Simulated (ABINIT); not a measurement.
# Band structure of PbSe

Clausthalite (PbSe), cubic, space group Fm3̄m (No. 225), with a = 6.121 Å. The plot shows bands calculated in ABINIT with the PBE functional (a plane-wave cutoff of 1306 eV). Dots are the computed points. Zero is the top of the valence band.

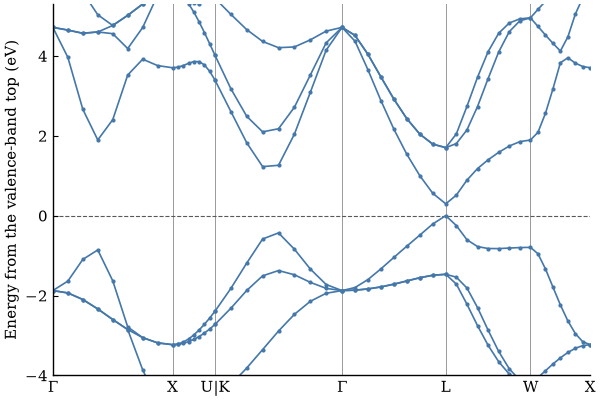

**Where on the path does the valence band peak?** At L.

**Where is the bottom of the conduction band?** At L.

**Is the gap on this path direct, and how large is it?** Direct, 0.30 eV.

No spin–orbit coupling is included, which for Pb changes the bands noticeably.

Wall times in the study that this comes from, which may hold more runs than are used here (ABINIT, PBE, PbSe, 2 atoms, cutoff 48 Ha), all on 8 MPI ranks of Intel Xeon Platinum 8259CL at 2.50GHz (Skylake/Cascade Lake), shared host:

| run | k-mesh | wall time |
| --- | --- | --- |
| SCF | 6×6×6 | 34 s |
| bands | – | 54 s |

Each time is that of one step. Some steps read the files of earlier runs, which need not all be listed here.
